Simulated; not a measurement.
# Lattice dynamics of CaO (Lime, Fm-3m), part 2 of 3

Aim: the vibrations of CaO (Lime, Fm-3m), their spectra, and whether the structure is stable.

DFT LDA, scalar-relativistic, plane waves, PAW; PAW set soft_1.

So far. Step 3 (Tight relaxation): The forces vanish by symmetry and the pressure is -0.003 GPa, within the tolerances set. The cell now holds 13.04 Å³/atom. The relaxed cell has a = 4.707 Å (conventional setting).

## 4. Modes at Γ

The zone centre comes first: it holds the modes that light can see, as far as symmetry allows. The response to a homogeneous field gives the Born charges and the dielectric tensor, and its change with displacement the Raman tensors.

The input, input.yaml:

```yaml
crystal:
  lattice:
    - [0.0, 2.3536805531, 2.3536805531]
    - [2.3536805531, 0.0, 2.3536805531]
    - [2.3536805531, 2.3536805531, 0.0]
  atoms:
    - { symbol: Ca, position: [0.0, 0.0, 0.0] }
    - { symbol: O, position: [0.5, 0.5, 0.5] }
kpoints:
  mp_grid: { grid: [8, 8, 8] }
hamiltonian:
  xc: lda
  pseudopotentials: { kind: paw, paw: { folder: soft_1 }, xc_functional: pbe }
scf:
  occupations: { method: fixed }
output:
  eigenvalues: true
phonons:
  method: dfpt
  dielectric: true
  rigid_motions: translations
  raman: true
```

Started as:

```sh
$ dft run input.yaml --threads 4 --pin off --max-ram 10240MiB --backend cpu --events-out ev --progress --plain --runs-dir out
```

Numbers of over 12 decimals in the logs are rounded to 6 here.

The program printed:

```text
[...]
Crystal: 2 atoms, lattice volume = 26.078 Å³
Basis set: ecut = 420 eV, 531 PW (Γ), exchange–correlation on 48×48×48 points (8 copies of the dense FFT grid, shifted against one another)
Bands: 12, of which v1, the nominal top of the filled ones, is band 8 counted from 1 (7 counted from 0)
Symmetry: 48 space group operations
k-points: 59 of 512 (irreducible under 8 space group operations, time reversal used)
[...]
SCF iter   1: F=—  HF=-2332.354568 eV  |F-HF|=—  |Δ(HF+E_count)|=         —  Δρ=1.11e-1  dr2=2.89e0  ethr=3.10e-3  ⟨swp⟩=4.1  Hψ=4154  notcnv=0  defer=6
[...]
SCF iter   9: F=-2331.648079 eV  HF=-2331.648079 eV  |F-HF|=2.27e-12  |Δ(HF+E_count)|=  2.64e-11  Δρ=1.00e-7  dr2=2.85e-12  ethr=1.00e-12  ⟨swp⟩=7.2  Hψ=4243  notcnv=0
SCF 1 converged in 9 iterations: F = -2331.648079 eV  dr2 = 2.85e-12
[...]
DFPT response loops at Γ: preconditioner auto → none (the input reference at scf.mixing.eps_inf says where Resta's filter doesn't serve); β = 0.50; Broyden in place of MSR1
── the response to a field inside a basis, on 8×8×8 k-points: an SCF that follows is theirs, and a resumed run solves both again ──
Bands: 9, of which v1, the nominal top of the filled ones, is band 8 counted from 1 (7 counted from 0)
k-points: 60 of 512 (irreducible under 12 space group operations)
[...]
Eigensolver: Dense (60 Hₖ)
SCF iter   1: F=—  HF=-2331.649956 eV  |F-HF|=—  |Δ(HF+E_count)|=         —  Δρ=5.84e-4  dr2=1.29e-5  ethr=1.00e-1
[...]
SCF iter   6: F=-2331.649953 eV  HF=-2331.649953 eV  |F-HF|=4.55e-13  |Δ(HF+E_count)|=  3.05e-11  Δρ=1.09e-7  dr2=9.90e-13  ethr=2.68e-12
SCF 1 converged in 6 iterations: F = -2331.649953 eV  dr2 = 9.90e-13
[...]
SCF converged after 9 iterations
Free energy (F): -2331.648079 eV
[...]
Internal energy: -2331.648079 eV  (E = F + TS)
E sigma→0 (E₀):  -2331.648079 eV
Fermi energy:    8.007815 eV
[...]
--- Band table (eV; the first three rows and the last of 59) ---
  k-point 0: bands = [... 4 lower, -7.3202, 8.0078, 8.0078, 8.0078, 13.0990, 14.2775, 14.2775, 14.2775]
  k-point 1: bands = [... 4 lower, -7.0142, 7.4393, 7.7681, 7.7681, 13.7918, 14.2416, 14.5682, 14.5682]
  k-point 2: bands = [... 4 lower, -6.4388, 6.3622, 7.2602, 7.2602, 14.3292, 15.2787, 15.3343, 15.3343]
  k-point 58: bands = [... 4 lower, -6.5413, 6.5980, 6.9379, 6.9379, 14.3960, 14.3960, 16.8291, 17.9781]
--- Phonons (Γ-DFPT): 2 representative perturbations + reference, on 59 of 512 k-points (Σ response iterations 7) ---
  k mesh reduced under 8 symmetry operations, with k and −k counted as one. Each operation leaves every solved perturbation unchanged. A smaller set is not considered because the run solves the response to a homogeneous field
  ASR residual: 7.746e-5 → 0.000e0 eV/Å²; symmetrization residual: 7.392e-8 eV/Å²
  ASR residual per site (eV/Å²): 9.99e-6 7.75e-5
  Γ frequencies (cm⁻¹): 0.00 0.00 0.00 290.66 290.66 290.66
  ε∞ (high-frequency dielectric tensor):
        3.881456     0.000000     0.000000
        0.000000     3.881456     0.000000
        0.000000     0.000000     3.881456
  ε⁰ (static dielectric tensor: ions relaxed, cell fixed):
       14.897736    -0.000000    -0.000000
       -0.000000    14.897736    -0.000000
       -0.000000    -0.000000    14.897736
  ε⁰ − ε∞ (ionic part):
       11.016280    -0.000000    -0.000000
       -0.000000    11.016280    -0.000000
       -0.000000    -0.000000    11.016280
  softest optical mode at Γ: 290.66 cm⁻¹; the repairs (sum rule, projections) moved no ω² at Γ by more than (1.15 cm⁻¹)²
  Born effective charges Z* (e; rows j = field, columns β = displacement):
    site 0:
         2.37484   -0.00000   -0.00000
         0.00000    2.37484    0.00000
        -0.00000    0.00000    2.37484
    site 1:
        -2.37484    0.00000    0.00000
        -0.00000   -2.37484   -0.00000
         0.00000   -0.00000   -2.37484
  Z* charge neutrality: 2.518e-4 e pre-enforcement
  solved inside a basis spanned on kpoints, on 8×8×8 k-points: ε∞ is read to err by 8.7e-3, Z* by 1.1e-2 e (field_mesh: kpoints solves on kpoints); Z* is corrected for what the basis lacks
  Raman tensors (in the event stream and the table raman_tensors.tsv): an entry may err by 2.3e-4 Å², one of the second-order susceptibility by 7.5e-20 pm/V (basis, points and sum rule); their sum over the sites missed zero by 3.287e-22 Å² ahead of its enforcement
  optical modes at Γ without the LO–TO term, one row a degenerate level:
      ω (cm⁻¹)  modes    IR ((D/Å)²/amu)  static Raman (Å⁴/amu)  depolarisation
        290.66      3            34.1380                 0.0000               —
  optical modes at Γ + LO–TO along q̂ = [1.0000, 0.0000, 0.0000]:
      ω (cm⁻¹)  modes    IR ((D/Å)²/amu)  static Raman (Å⁴/amu)  depolarisation
        290.66      2            22.7587                 0.0000               —
        569.44      1            11.3793                 0.0000               —
  optical modes at Γ + LO–TO along q̂ = [0.0000, 1.0000, 0.0000]:
      ω (cm⁻¹)  modes    IR ((D/Å)²/amu)  static Raman (Å⁴/amu)  depolarisation
        290.66      2            22.7587                 0.0000               —
        569.44      1            11.3793                 0.0000               —
  optical modes at Γ + LO–TO along q̂ = [0.0000, 0.0000, 1.0000]:
      ω (cm⁻¹)  modes    IR ((D/Å)²/amu)  static Raman (Å⁴/amu)  depolarisation
        290.66      2            22.7587                 0.0000               —
        569.44      1            11.3793                 0.0000               —
```

Elapsed: 14 s, on 4 threads of Intel Xeon Platinum 8488C (Sapphire Rapids), shared host; peak memory 0.64 GiB.

Numbers from this step:

```
sum-rule residual before enforcement                    : 7.75e-5 eV/Å²
miss of the charge sum rule                             : 2.52e-4 e
estimated error of the dielectric tensor                : 0.008695
estimated error of the Born charges                     : 0.01065 e
point group                                             : m-3m
highest optical mode at the zone centre (no LO-TO term) : 290.7 cm⁻¹
lowest optical zone-centre mode                         : 290.7 cm⁻¹
mean high-frequency dielectric constant                 : 3.882
largest Born charge (third of the trace)                : 2.375 e
mean static dielectric constant                         : 14.90
top of the zone-centre spectrum with the field          : 569.4 cm⁻¹
```

Without the LO-TO term. Patterns of degenerate modes are one choice out of their space. Modes at Γ, with each element's share of the kinetic energy:

```tsv
mode	frequency (cm⁻¹)	symmetry	Ca %	O %
1	0.0	acoustic	71	29
2	0.0	acoustic	71	29
3	0.0	acoustic	71	29
4	290.7	T1u	29	71
5	290.7	T1u	29	71
6	290.7	T1u	29	71
```

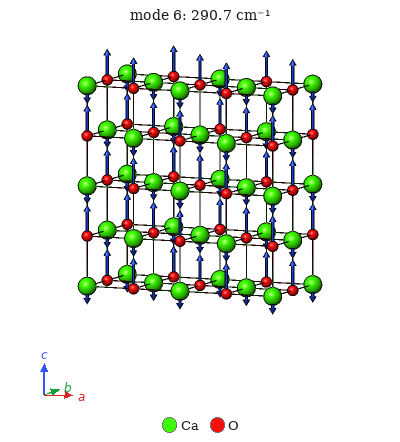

Displacement patterns of mode 6 at Γ; arrows are exaggerated. 2×1×2 conventional cells are drawn. Some periodic images of atoms are drawn too.

Optical modes at the zone centre, without and with the macroscopic field of the longitudinal modes; each column is sorted by frequency, so a row need not hold one and the same mode. Modes with and without the field, by row:

```tsv
rank among optical modes	no field (cm⁻¹)	q along (1, 0, 0) (cm⁻¹)
1	290.7	290.7
2	290.7	290.7
3	290.7	569.4
```

Born charge (rows field, columns displacement) (e), principal values of the symmetric part by kind of site:

```tsv
atom	atoms with these values	low	middle	high	mean
Ca1	1	2.37	2.37	2.37	2.37
O2	1	-2.37	-2.37	-2.37	-2.37
```

In full for O2:

```
-2.37  0.00  0.00
 0.00 -2.37  0.00
 0.00  0.00 -2.37
```

High-frequency dielectric tensor:

```
3.88 0.00 0.00
0.00 3.88 0.00
0.00 0.00 3.88
```

Static dielectric tensor (ions relaxed, fixed cell):

```
14.90  0.00  0.00
 0.00 14.90  0.00
 0.00  0.00 14.90
```

Transverse modes. Lines of the infrared spectrum (strongest = 100):

```tsv
position (cm⁻¹)	label	relative intensity
291	T1u	100
```

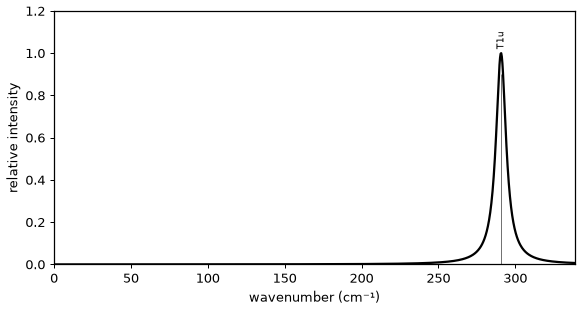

The infrared spectrum, broadened with Lorentzians of width 8 cm⁻¹; bars mark the lines.

Before it was imposed, the acoustic sum rule was missed by 7.7e-5 eV/Å² and the charge sum rule by 2.5e-4 e. Small misses are needed for a sound result but don't prove that mesh and cutoff are converged. The lowest optical mode is real, 291 cm⁻¹.

## 5. Response at finite wavevector

Stability and thermal properties need the whole zone. Linear response on a 4×4×4 q mesh gives force constants as far as a supercell of that size would, and the tensors from the zone-centre run are typed in so that the long-range dipole term is interpolated apart.

input.yaml, the sections that differ from step 4:

```yaml
phonons:
  method: dfpt
  qmesh: [4, 4, 4]
  temperatures: { t_max: 1000, t_step: 50 }
  qpath:
    path:
      - [[0.0, 0.0, 0.0], [0.5, 0.0, 0.5], [0.625, 0.25, 0.625]]
      - [[0.375, 0.375, 0.75], [0.0, 0.0, 0.0], [0.5, 0.5, 0.5], [0.5, 0.25, 0.75], [0.5, 0.0, 0.5]]
    npoints: 10
  non_analytic_term:
    high_frequency_dielectric_tensor: [[3.8815, 0.0, 0.0], [0.0, 3.8815, 0.0], [0.0, 0.0, 3.8815]]
    born_effective_charges:
      - { species: Ca, tensor: [[2.3748, 0.0, 0.0], [0.0, 2.3748, 0.0], [0.0, 0.0, 2.3748]] }
      - { species: O, tensor: [[-2.3748, 0.0, 0.0], [0.0, -2.3748, 0.0], [0.0, 0.0, -2.3748]] }
    source: "zone-centre run at this cell"
# crystal, kpoints, hamiltonian, scf, output: as in step 4
```

The program printed:

```text
[...]
Crystal: 2 atoms, lattice volume = 26.078 Å³
Basis set: ecut = 420 eV, 531 PW (Γ), exchange–correlation on 48×48×48 points (8 copies of the dense FFT grid, shifted against one another)
Bands: 12, of which v1, the nominal top of the filled ones, is band 8 counted from 1 (7 counted from 0)
Symmetry: 48 space group operations
k-points: 29 of 512
[...]
SCF iter   1: F=—  HF=-2332.354604 eV  |F-HF|=—  |Δ(HF+E_count)|=         —  Δρ=1.11e-1  dr2=2.89e0  ethr=3.10e-3  ⟨swp⟩=4.0  Hψ=2031  notcnv=0  defer=4
[...]
SCF iter   9: F=-2331.648079 eV  HF=-2331.648079 eV  |F-HF|=2.27e-12  |Δ(HF+E_count)|=  2.09e-11  Δρ=1.11e-7  dr2=3.39e-12  ethr=1.00e-12  ⟨swp⟩=6.8  Hψ=2044  notcnv=0
SCF 1 converged in 9 iterations: F = -2331.648079 eV  dr2 = 3.39e-12
[...]
NSCF: frozen V_eff on 29 k-points
[...]
DFPT response loops at q = (0, 0, 0) (fractional): preconditioner auto → none (the input reference at scf.mixing.eps_inf says where Resta's filter doesn't serve); β = 0.50; Broyden in place of MSR1
[...]
SCF converged after 9 iterations
Free energy (F): -2331.648079 eV
[...]
Internal energy: -2331.648079 eV  (E = F + TS)
E sigma→0 (E₀):  -2331.648079 eV
Fermi energy:    8.007816 eV
[...]
--- Band table (eV; the first three rows and the last of 29) ---
  k-point 0: bands = [... 4 lower, -7.3202, 8.0078, 8.0078, 8.0078, 13.0990, 14.2775, 14.2775, 14.2775]
  k-point 1: bands = [... 4 lower, -7.0142, 7.4393, 7.7681, 7.7681, 13.7918, 14.2416, 14.5682, 14.5682]
  k-point 2: bands = [... 4 lower, -6.4388, 6.3622, 7.2602, 7.2602, 14.3292, 15.2787, 15.3343, 15.3343]
  k-point 28: bands = [... 4 lower, -6.5413, 6.5980, 6.9379, 6.9379, 14.3960, 14.3960, 16.8291, 17.9781]
--- Phonons (Γ-DFPT): 2 representative perturbations + reference (Σ response iterations 7) ---
  ASR residual: 8.800e-5 → 0.000e0 eV/Å²; symmetrization residual: 1.347e-7 eV/Å²
  ASR residual per site (eV/Å²): 1.35e-5 8.80e-5
  Γ frequencies (cm⁻¹): 0.00 0.00 0.00 290.66 290.66 290.66
--- Phonons (arbitrary-q DFPT): 8 irreducible q on the 4×4×4 mesh ---
  q = [0.0000, 0.0000, 0.0000] (star 1, of the zone-centre solve; hermiticity 7.58e-8, symmetrization 2.73e-13): -0.00 0.00 0.00 290.66 290.66 290.66
  q = [0.0000, 0.0000, 0.2500] (star 8, 2 solved perturbations on 288 of 512 k-point pairs; hermiticity 3.07e-8, symmetrization 5.00e-14): 136.93 136.93 238.37 308.88 308.88 544.81
[...]
q = [0.0000, 0.2500, 0.2500] (star 6, 4 solved perturbations in 528 linear systems a pass and spin channel, the states on 164 of 512 k-point pairs; hermiticity 1.41e-8, symmetrization 1.36e-14): 146.87 146.87 247.92 307.10 307.10 497.77
[...]
sum rule: each row above includes the acoustic sum rule's correction from the zone centre's row sums; it moved no ω² by more than (1.22 cm⁻¹)²
  mesh force constants: q→R imaginary residual 1.53e-18; ASR residual 8.800e-5 → 0.000e0 eV/Å²; symmetrization residual 1.421e-14 eV/Å²
  interpolated dispersion: 63 rows × 6 modes
  density of states and harmonic sums: on the 24×24×24 q-mesh, interpolated from the force constants of a 4×4×4 supercell (with the dipole–dipole term of supplied tensors)
  largest difference from the sums on the solved wave vectors: F 8.83e-3 eV, S 1.29e-5 and C_V 3.97e-6 eV/K
  zero-point energy: 0.111917 eV/cell   skipped modes (ω ≤ 0): 3   left out of the sums: 3.62e-5 of the cell's modes: C_V's classical limit lies that fraction below 3 k_B per atom; for a crystal, a wire or a layer, F and S can be off by more, and a phonons.interpolated_qmesh denser along its periods is the remedy for the sampling
```

Wall time 24 s (4 threads); peak memory 0.75 GiB; 89 s of CPU time.

This step gave:

```yaml
sum_rule_residual_before_enforcement: 8.80e-5 eV/Å²
lowest_frequency_on_the_path: 0 cm⁻¹
highest_frequency_on_the_path_or_at_a_solved_wavevector: 569.4 cm⁻¹
mean_frequency: 300.9 cm⁻¹
debye_temperature_second_moment: 587 K
logarithmic_mean_frequency: 284.1 cm⁻¹
lowest_mode_on_the_q_mesh_acoustic_modes_at_gamma_apart: 136.9 cm⁻¹
zero_point_energy_per_atom: 55.96 meV
heat_capacity_at_300_k: 20.82 J/(mol atoms K)
vibrational_entropy_at_300_k: 19.45 J/(mol atoms K)
```

Frequencies (cm⁻¹) solved at each irreducible wavevector; negative means imaginary. Frequencies by wavevector, by row:

```tsv
q in reciprocal lattice units	star	mode 1	mode 2	mode 3	mode 4	mode 5	mode 6
0 0 0	1	0	0	0	290.7	290.7	290.7
0 0 0.25	8	136.9	136.9	238.4	308.9	308.9	544.8
0 0 -0.5	4	189.5	189.5	324.4	324.4	383.6	486.2
0 0.25 0.25	6	146.9	146.9	247.9	307.1	307.1	497.8
0 0.25 -0.5	24	199.9	236.3	318.2	320	342.2	438.9
0 0.25 -0.25	12	187	226.2	307.5	323.5	332.4	478.5
0 -0.5 -0.5	3	205.1	205.1	311.6	314.5	314.5	393.3
0.25 -0.5 -0.25	6	251.2	275.7	275.7	353.2	353.2	372.6
```

Interpolated from a 4×4×4 q mesh, with the LO-TO term (at Γ the limit along the path; where Γ stands inside the path, tables give the limit on arrival). Phonon branches along the path, in cm⁻¹:

```tsv
point	branch 1	branch 2	branch 3	branch 4	branch 5	branch 6
Γ	0	0	0	291	291	569
X	205	205	312	314	314	393
U	211	281	293	318	371	388
jump to K	211	281	293	318	371	388
Γ	0	0	0	291	291	569
L	190	190	324	324	384	486
W	251	276	276	353	353	373
X	205	205	312	314	314	393
```

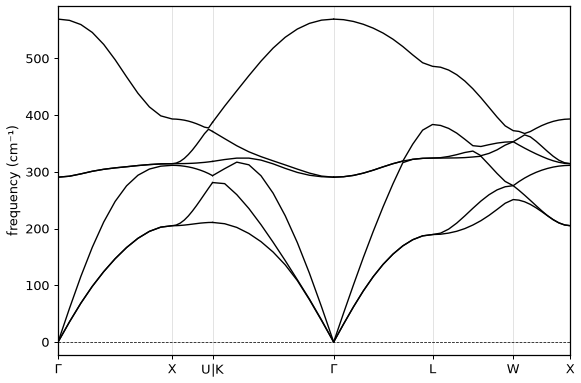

Phonon branches along the path.

The phonon density of states has structure finer than the step of the table below, so its rows give means over 25 cm⁻¹, whole bins alone (the curve runs from 2.5 to 568 cm⁻¹). Peaks (cm⁻¹: height): 207.5: 0.0307, 322.5: 0.0924.

Tetrahedra on a 24×24×24 mesh, mean over bins of 5 cm-1. Interpolated from a 4×4×4 q mesh. Table of phonon density of states by wavenumber; means over each step:

```tsv
wavenumber (cm⁻¹)	phonon density of states (1/cm⁻¹/cell)
25	8.5e-5
50	3.9e-4
75	9.8e-4
100	0.00201
125	0.00376
150	0.00685
175	0.0136
200	0.0270
225	0.0171
250	0.0108
275	0.00720
300	0.0289
325	0.0618
350	0.0175
375	0.00388
400	0.00577
425	0.00611
450	0.00676
475	0.00721
500	0.00547
525	0.00397
550	0.00264
```

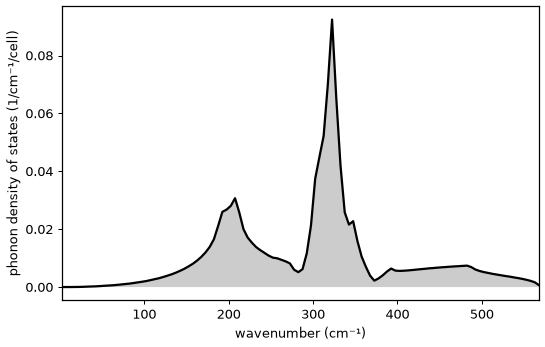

Phonon density of states, plotted against wavenumber.

[end of part 2 of 3]

[Logs are printed without paths, hosts, clocks, repeated set-up lines and the standing remarks that a program may print on its own settings, such as how far it seeks lower states.]

[Hosts, paths, dates, database ids (printed as entryN), source tags and the programs' standing remarks are cut or masked in the printed files.]
